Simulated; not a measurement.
# Li3W2: what a guessed cell relaxes into

Aim: relax a trial structure of Li3W2 and see where it ends.

Method: DFT PBE, scalar-relativistic, plane waves, PAW.

### 1 The system as given

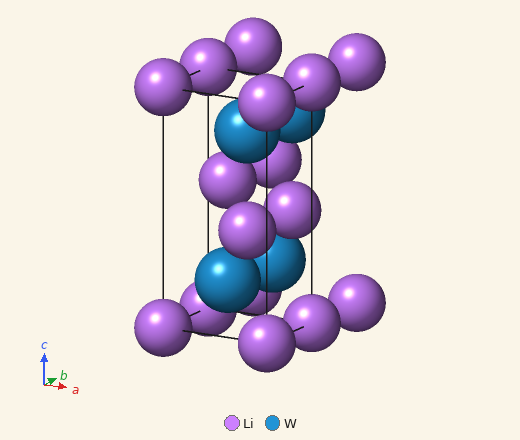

The starting structure, seen slightly off an axis (lithium purple, tungsten blue). 1×2×1 cells are drawn. Atoms on the faces are drawn again on the opposite ones.

Coordinates:

```
CELL_PARAMETERS angstrom
3.84782 0.00000 0.00000
-1.92391 3.33231 0.00000
0.00000 0.00000 6.13827
ATOMIC_POSITIONS crystal
Li 0.33333 0.66667 0.58027
Li 0.66667 0.33333 0.41973
Li 0.00000 0.00000 0.00000
W 0.33333 0.66667 0.16483
W 0.66667 0.33333 0.83517
```

A structure generator made this guess: species swapped into a database cell of Mg2Sb3 (P-3m1, No. 164), with W on the Mg sites and Li on the Sb sites. Its size is a rough estimate.

### 2 A first look at the guess

File input.yaml:

```yaml
crystal:
  lattice:
    - [3.84781665, 0.0, 0.0]
    - [-1.92390833, 3.33230697, 0.0]
    - [0.0, 0.0, 6.13826938]
  atoms:
    - { symbol: Li, position: [0.33333333, 0.66666667, 0.580275] }
    - { symbol: Li, position: [0.66666667, 0.33333333, 0.419725] }
    - { symbol: Li, position: [0.0, 0.0, 0.0] }
    - { symbol: W, position: [0.33333333, 0.66666667, 0.16483299] }
    - { symbol: W, position: [0.66666667, 0.33333333, 0.83516701] }
basis:
  ecutwfc: 420
kpoints:
  mp_grid: { grid: [6, 6, 4] }
hamiltonian:
  xc: pbe
scf:
  occupations: { method: gaussian, width: 0.1 }
  lower_state_search: "off"
output:
  forces: true
  stress: true
  eigenvalues: true
```

Command:

```console
$ dft run input.yaml --threads 1 --pin off --max-ram 2560MiB --backend cpu --events-out ev --progress --plain --runs-dir out
```

The log of the run, shortened:

```text
[...]
SCF converged after 6 iterations
Free energy (F): -21375.823060 eV
[...]
E sigma→0 (E₀):  -21375.810874 eV
Entropy (-TS):   -0.024371 eV (-4.874 meV/atom)
Fermi energy:    9.670452 eV
[...]
--- Forces (eV/Å), atoms counted from 1 ---
  atom   1  Li     0.00000000    -0.00000000     1.12206771
  atom   2  Li    -0.00000000     0.00000000    -1.12206771
  atom   3  Li     0.00000000    -0.00000000     0.00000000
  atom   4  W     -0.00000000     0.00000000    -4.59903497
  atom   5  W      0.00000000    -0.00000000     4.59903497
[...]
--- Stress (GPa, compression-positive) ---
       -1.781537       0.000000      -0.000000
        0.000000      -1.781537      -0.000000
       -0.000000      -0.000000      -3.987631
  P = ⅓ Tr σ = -2.5169 GPa (-25.169 kbar)
--- Band table (eV; the first three rows and the last of 24) ---
  k-point 0: bands = ["-64.3064", "-64.2809", "-35.7809", "-35.6758", "-34.8429", "-28.5761", "-28.5761", "-28.5366", "-28.4729", "-28.4729", "-28.3362", "3.6508", "5.9354", "7.8126", "7.8126", "8.3672", "8.3672", "8.3914", "9.5342", "10.0449", "10.0449", "11.3229", "11.4649", "11.4649"]
[...]
```

Wall time 1.5 s (1 thread of Intel Xeon 6975P-C (Granite Rapids), shared host); peak memory 0.38 GiB.

Read-out: pressure -2.5 GPa, largest force 4.60 eV/Å, gap on this mesh none (metal). A guess like this is first relaxed loosely on the coarse mesh.

### 3 Coarse relaxation

Edit input.yaml of step 2 so:

```diff
@@ -24 +24,6 @@
   eigenvalues: true
+relax:
+  adjacent_minimum: "off"
+  f_tol: 0.04
+  max_steps: 70
+  cell: { stress_tol: 0.4 }
```

Command:

```console
$ dft run input.yaml --threads 1 --pin off --max-ram 2560MiB --backend cpu --events-out ev --progress --plain --runs-dir out
```

The log of the run:

```text
Warning: RAYON_NUM_THREADS=1 ignored (pool sized by the plan → 1); use --threads N
Engine: dft, x86_64-unknown-linux-gnu
Pseudopotentials: kind: paw
Pseudopotential: Li, paw, valence charge 3, recommended cutoff 420 eV (normal), Li.paw
Pseudopotential: W, paw, valence charge 14, recommended cutoff 420 eV (normal), W.paw
Functional definition: PBE
  parameter kappa = 0.804
  parameter beta = 0.06672455060314922
  exchange = pbe_x(kappa = kappa, mu = beta*pi^2/3)
  correlation = pbe_c(beta = beta)
Crystal: 5 atoms, lattice volume = 78.706 Å³
Basis set: ecut = 420 eV, 1557 PW (Γ), exchange–correlation on 54×54×90 points (8 copies of the dense FFT grid, shifted against one another)
Bands: 24, of which v1, the nominal top of the filled ones, is band 19 counted from 1 (18 counted from 0)
Symmetry: 12 space group operations
Space group: P-3m1 (ITA 164), of the structure as read, at distance tolerance 4.3e-5 Å
k-points: 24 of 144
Non-local potential: Li, projectors of the file, l = 0: 3, l = 1: 2, l = 2: 1
Non-local potential: W, projectors of the file, l = 0: 3, l = 1: 2, l = 2: 2, l = 3: 1
PAW form: soft (Blöchl's): semilocal exchange-correlation on the pseudo side does not see the compensation charge
PAW one-centre angular grid: Li, 110 points (default); XC on 64 Gauss nodes
PAW one-centre angular grid: W, 590 points (default); XC on 64 Gauss nodes
Initial density: superposition of atomic densities (neutral atoms: chi_scale 0, normalization atom), corrected by the library's trained network
Initial wavefunctions: pseudopotential atomic-orbital guess
Functional: x = pbe(κ = 0.804, μ = 0.2195149727645171), c = pbe(β = 0.06672455060314922)
SCF iter   1: F=—  HF=-21375.846686 eV  |F-HF|=—  |Δ(HF+E_count)|=         —  Δρ=8.16e-3  dr2=1.40e-1  ethr=1.77e-3  ⟨swp⟩=5.3  Hψ=2514  notcnv=0
preconditioner: auto → Kerker (q_TF=auto, 2.406 Å⁻¹)  [metal: Δε(μ)=0.021 eV  Ē_g=3.074 eV  σ=0.100 eV  W_gap=0.12  n_scr=22 (ndim 8)  ℏωp=16.2 eV  f_vac=0.000  D(μ)=4.31/eV (n_scr^D=36)]
SCF iter   2: F=—  HF=-21375.830015 eV  |F-HF|=—  |Δ(HF+E_count)|=   1.67e-2  Δρ=4.36e-3  dr2=4.21e-2  ethr=3.78e-4  ⟨swp⟩=1.0  Hψ=768  notcnv=0
SCF iter   3: F=—  HF=-21375.823296 eV  |F-HF|=—  |Δ(HF+E_count)|=   6.72e-3  Δρ=8.97e-4  dr2=1.11e-3  ethr=1.14e-4  ⟨swp⟩=2.0  Hψ=689  notcnv=0
SCF iter   4: F=—  HF=-21375.823045 eV  |F-HF|=—  |Δ(HF+E_count)|=   2.51e-4  Δρ=2.01e-4  dr2=3.60e-5  ethr=3.01e-6  ⟨swp⟩=2.2  Hψ=736  notcnv=0
SCF iter   5: F=—  HF=-21375.823059 eV  |F-HF|=—  |Δ(HF+E_count)|=   1.47e-5  Δρ=4.65e-5  dr2=1.58e-6  ethr=9.72e-8  ⟨swp⟩=2.0  Hψ=752  notcnv=0
SCF iter   6: F=-21375.823060 eV  HF=-21375.823060 eV  |F-HF|=1.42e-8  |Δ(HF+E_count)|=   3.58e-7  Δρ=1.02e-5  dr2=8.07e-8  ethr=2.70e-10  ⟨swp⟩=7.0  Hψ=2589  notcnv=0
SCF 1 converged in 6 iterations: F = -21375.823060 eV  dr2 = 8.07e-8
relax step   1: F+E_penalty+E_count = -21375.82305960 eV  Δ(F+E_penalty+E_count) = +0.000e0 eV  max|allowed force component| = 4.599e0 eV/Å  Δτ_max = 0.0000 Å  P = -2.517 GPa  Ω = 78.706 Å³  (6 SCF iters, dr2 threshold 1.00e-7 eV, accepted)
Crystal: 5 atoms, lattice volume = 78.161 Å³
Basis set: ecut = 420 eV, 1521 PW (Γ), exchange–correlation on 54×54×90 points (8 copies of the dense FFT grid, shifted against one another)
Initial density: handed on by an earlier stage of this run
Initial wavefunctions: those handed on with the density
iter 1 solved again at ethr=2.10e-3 eV; its pass at ethr=3.10e-3 eV (dr2=7.78e-1 eV) is discarded
SCF iter   1: F=—  HF=-21377.749810 eV  |F-HF|=—  |Δ(HF+E_count)|=         —  Δρ=2.09e-2  dr2=7.88e-1  ethr=2.10e-3  ⟨swp⟩=1.0  Hψ=2788  notcnv=0
preconditioner: auto → Kerker (q_TF=auto, 2.409 Å⁻¹)  [metal: Δε(μ)=0.053 eV  Ē_g=3.693 eV  σ=0.100 eV  W_gap=0.28  n_scr=22 (ndim 8)  ℏωp=16.3 eV  f_vac=0.000  D(μ)=4.35/eV (n_scr^D=36)]
SCF iter   2: F=—  HF=-21377.672320 eV  |F-HF|=—  |Δ(HF+E_count)|=   7.75e-2  Δρ=1.18e-2  dr2=2.87e-1  ethr=2.10e-3  ⟨swp⟩=1.0  Hψ=576  notcnv=0
SCF iter   3: F=—  HF=-21377.633595 eV  |F-HF|=—  |Δ(HF+E_count)|=   3.87e-2  Δρ=2.47e-3  dr2=5.11e-3  ethr=7.76e-4  ⟨swp⟩=2.0  Hψ=801  notcnv=0
SCF iter   4: F=—  HF=-21377.633026 eV  |F-HF|=—  |Δ(HF+E_count)|=   5.69e-4  Δρ=1.14e-3  dr2=3.63e-3  ethr=1.38e-5  ⟨swp⟩=2.7  Hψ=1140  notcnv=0
SCF iter   5: F=—  HF=-21377.632517 eV  |F-HF|=—  |Δ(HF+E_count)|=   5.09e-4  Δρ=2.56e-4  dr2=1.10e-4  ethr=9.80e-6  ⟨swp⟩=1.5  Hψ=594  notcnv=0
SCF iter   6: F=—  HF=-21377.632526 eV  |F-HF|=—  |Δ(HF+E_count)|=   9.23e-6  Δρ=5.97e-5  dr2=5.18e-6  ethr=2.96e-7  ⟨swp⟩=2.0  Hψ=659  notcnv=0
SCF iter   7: F=-21377.632527 eV  HF=-21377.632527 eV  |F-HF|=6.36e-9  |Δ(HF+E_count)|=   4.82e-7  Δρ=1.91e-5  dr2=4.70e-7  ethr=1.35e-9  ⟨swp⟩=7.1  Hψ=2335  notcnv=0
SCF 2 converged in 7 iterations: F = -21377.632527 eV  dr2 = 4.70e-7
relax step   2: F+E_penalty+E_count = -21377.63252676 eV  Δ(F+E_penalty+E_count) = -1.809e0 eV  max|allowed force component| = 3.683e0 eV/Å  Δτ_max = 0.1950 Å  P = +2.554 GPa  Ω = 78.161 Å³  energy of the carried Pulay correction = +7.320e-5 eV  (7 SCF iters, dr2 threshold 5.00e-7 eV, accepted)
Crystal: 5 atoms, lattice volume = 80.074 Å³
Basis set: ecut = 420 eV, 1533 PW (Γ), exchange–correlation on 54×54×90 points (8 copies of the dense FFT grid, shifted against one another)
SCF iter   1: F=—  HF=-21378.762828 eV  |F-HF|=—  |Δ(HF+E_count)|=         —  Δρ=2.46e-2  dr2=1.35e0  ethr=3.10e-3  ⟨swp⟩=5.5  Hψ=2250  notcnv=0
preconditioner: auto → Kerker (q_TF=auto, 2.399 Å⁻¹)  [metal: Δε(μ)=0.073 eV  Ē_g=4.157 eV  σ=0.100 eV  W_gap=0.39  n_scr=22 (ndim 8)  ℏωp=16.1 eV  f_vac=0.000  D(μ)=2.85/eV (n_scr^D=22)]
SCF iter   2: F=—  HF=-21378.602956 eV  |F-HF|=—  |Δ(HF+E_count)|=   1.60e-1  Δρ=1.37e-2  dr2=5.13e-1  ethr=3.10e-3  ⟨swp⟩=1.0  Hψ=768  notcnv=0
SCF iter   3: F=—  HF=-21378.517965 eV  |F-HF|=—  |Δ(HF+E_count)|=   8.50e-2  Δρ=2.75e-3  dr2=8.18e-3  ethr=1.39e-3  ⟨swp⟩=2.0  Hψ=764  notcnv=0  defer=14
SCF iter   4: F=—  HF=-21378.516056 eV  |F-HF|=—  |Δ(HF+E_count)|=   1.91e-3  Δρ=8.02e-4  dr2=2.28e-3  ethr=2.21e-5  ⟨swp⟩=2.6  Hψ=1008  notcnv=0  defer=17
SCF iter   5: F=—  HF=-21378.515654 eV  |F-HF|=—  |Δ(HF+E_count)|=   4.03e-4  Δρ=2.45e-4  dr2=6.53e-5  ethr=6.17e-6  ⟨swp⟩=2.0  Hψ=633  notcnv=0  defer=17
SCF iter   6: F=—  HF=-21378.515680 eV  |F-HF|=—  |Δ(HF+E_count)|=   2.63e-5  Δρ=6.40e-5  dr2=5.08e-6  ethr=1.77e-7  ⟨swp⟩=2.1  Hψ=672  notcnv=0  defer=17
SCF iter   7: F=-21378.515681 eV  HF=-21378.515681 eV  |F-HF|=1.25e-8  |Δ(HF+E_count)|=   1.20e-6  Δρ=1.91e-5  dr2=4.80e-7  ethr=1.35e-9  ⟨swp⟩=9.2  Hψ=2623  notcnv=0
SCF 3 converged in 7 iterations: F = -21378.515681 eV  dr2 = 4.80e-7
relax step   3: F+E_penalty+E_count = -21378.51568106 eV  Δ(F+E_penalty+E_count) = -8.832e-1 eV  max|allowed force component| = 7.651e-1 eV/Å  Δτ_max = 0.1950 Å  P = +9.837 GPa  Ω = 80.074 Å³  energy of the carried Pulay correction = -1.818e-4 eV  (7 SCF iters, dr2 threshold 5.00e-7 eV, accepted)
[... 12 lines left out ...]
relax step   4: F+E_penalty+E_count = -21378.99523387 eV  Δ(F+E_penalty+E_count) = -4.796e-1 eV  max|allowed force component| = 1.996e-1 eV/Å  Δτ_max = 0.1946 Å  P = +4.124 GPa  Ω = 85.946 Å³  energy of the carried Pulay correction = -9.280e-4 eV  (7 SCF iters, dr2 threshold 5.00e-7 eV, accepted)
[... 12 lines left out ...]
relax step   5: F+E_penalty+E_count = -21379.13766799 eV  Δ(F+E_penalty+E_count) = -1.424e-1 eV  max|allowed force component| = 2.611e-1 eV/Å  Δτ_max = 0.1084 Å  P = +1.698 GPa  Ω = 90.409 Å³  energy of the carried Pulay correction = -1.461e-3 eV  (7 SCF iters, dr2 threshold 5.00e-7 eV, accepted)
[... 11 lines left out ...]
relax step   6: F+E_penalty+E_count = -21379.15756596 eV  Δ(F+E_penalty+E_count) = -1.990e-2 eV  max|allowed force component| = 8.975e-2 eV/Å  Δτ_max = 0.0556 Å  P = -0.426 GPa  Ω = 92.871 Å³  energy of the carried Pulay correction = -1.743e-3 eV  (6 SCF iters, dr2 threshold 5.00e-7 eV, accepted)
[... 12 lines left out ...]
relax step   7: F+E_penalty+E_count = -21379.15912785 eV  Δ(F+E_penalty+E_count) = -1.562e-3 eV  max|allowed force component| = 2.748e-2 eV/Å  Δτ_max = 0.0046 Å  P = -0.077 GPa  Ω = 92.384 Å³  energy of the carried Pulay correction = -1.687e-3 eV  (6 SCF iters, dr2 threshold 5.00e-7 eV, accepted)
Basis set: ecut = 420 eV, 1803 PW (Γ), exchange–correlation on 60×60×90 points (8 copies of the dense FFT grid, shifted against one another)
Initial wavefunctions: pseudopotential atomic-orbital guess (no wavefunctions were taken with the density)
iter 1 solved again at ethr=6.63e-8 eV; its pass at ethr=3.10e-3 eV (dr2=2.45e-5 eV) is discarded
SCF iter   1: F=—  HF=-21379.159600 eV  |F-HF|=—  |Δ(HF+E_count)|=         —  Δρ=4.91e-4  dr2=7.85e-6  ethr=6.63e-8  ⟨swp⟩=3.2  Hψ=3965  notcnv=0
preconditioner: auto → Kerker (q_TF=auto, 2.342 Å⁻¹)  [metal: Δε(μ)=0.043 eV  Ē_g=3.673 eV  σ=0.100 eV  W_gap=0.24  n_scr=22 (ndim 8)  ℏωp=15.0 eV  f_vac=0.000  D(μ)=2.77/eV (n_scr^D=22)]
SCF iter   2: F=—  HF=-21379.160781 eV  |F-HF|=—  |Δ(HF+E_count)|=   1.18e-3  Δρ=2.50e-4  dr2=1.90e-6  ethr=2.12e-8  ⟨swp⟩=2.0  Hψ=965  notcnv=0
SCF iter   3: F=—  HF=-21379.161190 eV  |F-HF|=—  |Δ(HF+E_count)|=   4.09e-4  Δρ=1.21e-5  dr2=4.64e-8  ethr=5.13e-9  ⟨swp⟩=2.0  Hψ=979  notcnv=0
SCF iter   4: F=—  HF=-21379.161190 eV  |F-HF|=—  |Δ(HF+E_count)|=   6.47e-7  Δρ=2.30e-6  dr2=8.50e-9  ethr=1.25e-10  ⟨swp⟩=2.0  Hψ=959  notcnv=0
iter 5 did not close the SCF: its close was put off for the readings that it lacked (scf_convergence_deferred on its scf_iter line)
SCF iter   5: F=-21379.161190 eV  HF=-21379.161190 eV  |F-HF|=5.42e-10  |Δ(HF+E_count)|=   1.16e-9  Δρ=6.82e-7  dr2=1.26e-9  ethr=2.30e-11  ⟨swp⟩=2.0  Hψ=726  notcnv=0
SCF iter   6: F=-21379.161190 eV  HF=-21379.161190 eV  |F-HF|=1.53e-10  |Δ(HF+E_count)|=  1.16e-10  Δρ=2.91e-7  dr2=3.11e-10  ethr=3.40e-12  ⟨swp⟩=2.6  Hψ=1709  notcnv=0
SCF 8 converged in 6 iterations: F = -21379.161190 eV  dr2 = 3.11e-10
relax step   8: F+E_penalty+E_count = -21379.16119040 eV  Δ(F+E_penalty+E_count) = -2.063e-3 eV  max|allowed force component| = 2.819e-2 eV/Å  Δτ_max = 0.0000 Å  P = -0.060 GPa  Ω = 92.384 Å³  stress off target by 1.67e-1 GPa  SCF on the basis re-selected at this cell (its energy is not comparable with the rows above)  (6 SCF iters)
basis re-selected at this cell: Δ(F+E_penalty+E_count) = -2.063e-3 eV, ΔP = +0.017 GPa vs the last step (what re-selecting the basis moved, of the pressure what is left beyond the Pulay correction that the steps carried, after the strain that the cell walked since its last selection, with what the two solves' SCF thresholds leave and, on support functions, any second-order correction that the steps lacked; it is no measure of the basis error at this ecutwfc). The dense FFT grid was sized anew with the basis: this SCF ran on 30×30×45 points, the steps before it on 27×27×45, so part of this shift can come from that change (see relax.cell in the input reference). This SCF's stress stands 1.67e-1 GPa from its target on what of the cell is left free (relax.cell.stress_tol is 4.00e-1 GPa) and its largest allowed force component is 2.82e-2 eV/Å (relax.f_tol is 4.00e-2 eV/Å): within both
SCF converged after 6 iterations
Free energy (F): -21379.161190 eV
Harris-Foulkes:  -21379.161190 eV  (|F-HF|=1.53e-10)
Internal energy: -21379.147328 eV  (E = F + TS)
E sigma→0 (E₀):  -21379.154259 eV
Entropy (-TS):   -0.013862 eV (-2.772 meV/atom)
Fermi energy:    7.880380 eV
--- Per-component energies (eV) ---
  E_band       = -755.385549
  E_kinetic    = 960.377009
  E_local      = -3592.480846  (includes V_loc(G=0)·N_el)
  E_nonlocal   = -90.863279
  E_hartree    = 1383.939869
  E_xc         = -560.499257
  E_vxc        = -511.870791  (∫ρ·V_xc dr)
  E_paw        = -17189.039673  (= ΣΔE_a)
  E_vpaw       = -288.428208  (= ΣTr[D̂ρ^β])
  E_aug_tail   = -0.000075  (compensation charges beyond the density's cutoff)
  E_ewald      = -2290.581077
  E_smearing   = -0.013862  (= −TS)
  E_closure    = 0.000000  (closes the sum)
  Σ components = -21379.161190   (vs F -21379.161190, Δ=0.00e0)
--- Forces (eV/Å), atoms counted from 1 ---
  atom   1  Li     0.00000000     0.00000000    -0.00602217
  atom   2  Li    -0.00000000    -0.00000000     0.00602217
  atom   3  Li     0.00000000     0.00000000     0.00000000
  atom   4  W      0.00000000    -0.00000000    -0.02819405
  atom   5  W     -0.00000000     0.00000000     0.02819405
  max |Σ_I F_I| component: 1.39e-17 eV/Å
--- Stress (GPa, compression-positive) ---
       -0.006547      -0.000000      -0.000000
       -0.000000      -0.006547      -0.000000
       -0.000000      -0.000000      -0.167075
  P = ⅓ Tr σ = -0.0601 GPa (-0.601 kbar)
--- Band table (eV; the first three rows and the last of 24) ---
  k-point 0: bands = ["-65.4534", "-65.3243", "-38.0537", "-38.0384", "-37.0681", "-29.9509", "-29.9509", "-29.7646", "-29.6499", "-29.3505", "-29.3505", "2.1056", "5.3595", "5.3595", "5.6619", "6.3118", "6.3118", "6.4168", "8.1711", "9.7340", "9.7340", "10.2202", "10.2202", "10.5670"]
  k-point 1: bands = ["-65.4534", "-65.3243", "-38.0539", "-38.0382", "-37.0681", "-29.9508", "-29.9508", "-29.7645", "-29.6498", "-29.3504", "-29.3504", "2.2099", "5.2635", "5.3459", "5.3459", "6.2993", "6.2993", "6.3261", "8.1629", "9.6489", "9.6489", "10.4295", "10.4295", "11.6798"]
  k-point 2: bands = ["-65.4534", "-65.3243", "-38.0540", "-38.0381", "-37.0681", "-29.9509", "-29.9509", "-29.7645", "-29.6497", "-29.3505", "-29.3505", "2.3332", "4.8781", "5.3325", "5.3325", "6.2805", "6.2868", "6.2868", "8.1539", "9.6048", "9.6048", "10.5979", "10.5979", "13.6186"]
  k-point 23: bands = ["-65.3889", "-65.3889", "-38.0459", "-38.0459", "-37.0751", "-30.0412", "-29.9305", "-29.9305", "-29.4304", "-29.4304", "-29.2529", "5.0510", "5.0510", "5.6413", "6.0887", "6.0976", "6.0976", "7.7294", "7.9101", "7.9101", "9.3632", "9.3632", "9.8304", "10.1749"]
--- Relaxed structure (7 steps of the walk, 7 accepted, 1 SCFs on fresh bases) ---
  F+E_penalty+E_count = -21379.16119040 eV   max|allowed force component| = 2.819e-2 eV/Å   (the final SCF, on the basis selected at the relaxed cell)
  cell:  # Å, volume = 92.3836 Å³
    - [4.208489778273309, 3.1573394841884753e-9, 9.243278072769552e-18]
    - [-2.104244891870991, 3.644659057973156, -9.243278072769541e-18]
    - [1.4745435121628332e-17, -8.513280922040281e-18, 6.0229867436775075]
  atoms:
    - { symbol: Li, position: [0.33333333333333326, 0.6666666666666666, 0.6343063199251153] }
    - { symbol: Li, position: [0.6666666666666667, 0.3333333333333334, 0.3656936800748848] }
    - { symbol: Li, position: [1.0138423377445213e-34, 4.004759975588972e-34, 1.8369514102115287e-18] }
    - { symbol: W, position: [0.33333333333333326, 0.6666666666666666, 0.08879338661171031] }
    - { symbol: W, position: [0.6666666666666667, 0.3333333333333334, 0.9112066133882899] }
```

It took 11 s on 1 thread of Intel Xeon 6975P-C (Granite Rapids), shared host; peak memory 0.41 GiB.

Relaxation path:

| step | energy from step 1 (eV/cell) | largest force component (eV/Å) | pressure (GPa) | volume (Å³) |
| --- | --- | --- | --- | --- |
| 1 | 0.0000 | 4.5990 | -2.52 | 78.71 |
| 2 | -1.8095 | 3.6825 | 2.55 | 78.16 |
| 3 | -2.6926 | 0.7651 | 9.84 | 80.07 |
| 4 | -3.1722 | 0.1996 | 4.12 | 85.95 |
| 5 | -3.3146 | 0.2611 | 1.70 | 90.41 |
| 6 | -3.3345 | 0.0898 | -0.43 | 92.87 |
| 7 | -3.3361 | 0.0275 | -0.08 | 92.38 |
| 8 | -3.3381 | 0.0282 | -0.06 | 92.38 |

Step 1 is the start. Step 8 repeats the geometry before it on a plane-wave basis chosen anew for that cell, so its energy need not be comparable with the rows above.

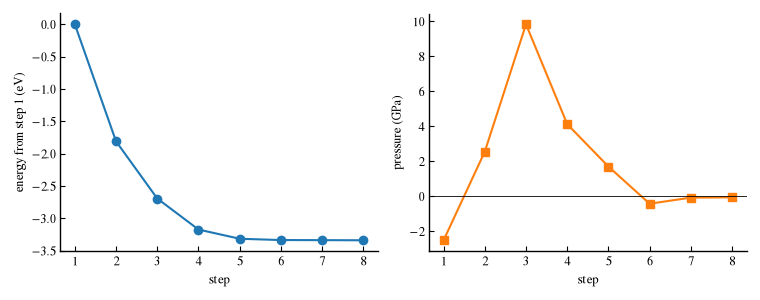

Energy and pressure along the relaxation.

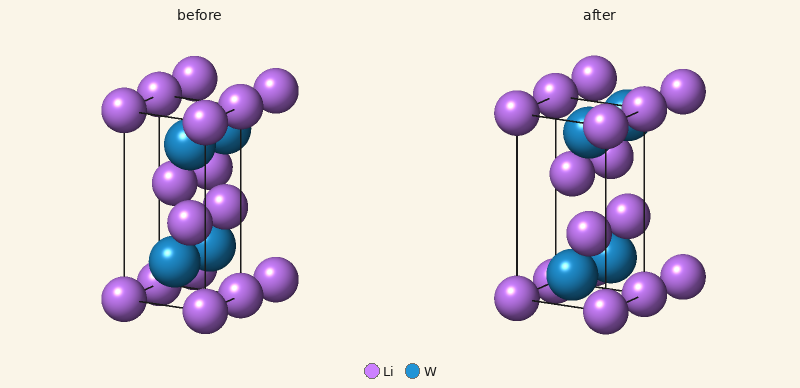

The structure before (left) and after (right) the relaxation, drawn at the same scale.

|  | before | after | change |
| --- | --- | --- | --- |
| a (Å) | 3.848 | 4.208 | +9.4 % |
| b (Å) | 3.848 | 4.208 | +9.4 % |
| c (Å) | 6.138 | 6.023 | -1.9 % |
| volume (Å³/atom) | 15.74 | 18.48 | +17.4 % |
| shortest distance (Å) | 2.430 | 2.488 | +2.4 % |
| space group (0.01 Å) | P-3m1 | P-3m1 | same |

The run keeps the 12 symmetry operations of the start, so it could not have lowered the symmetry.

[end of part 1 of 2]
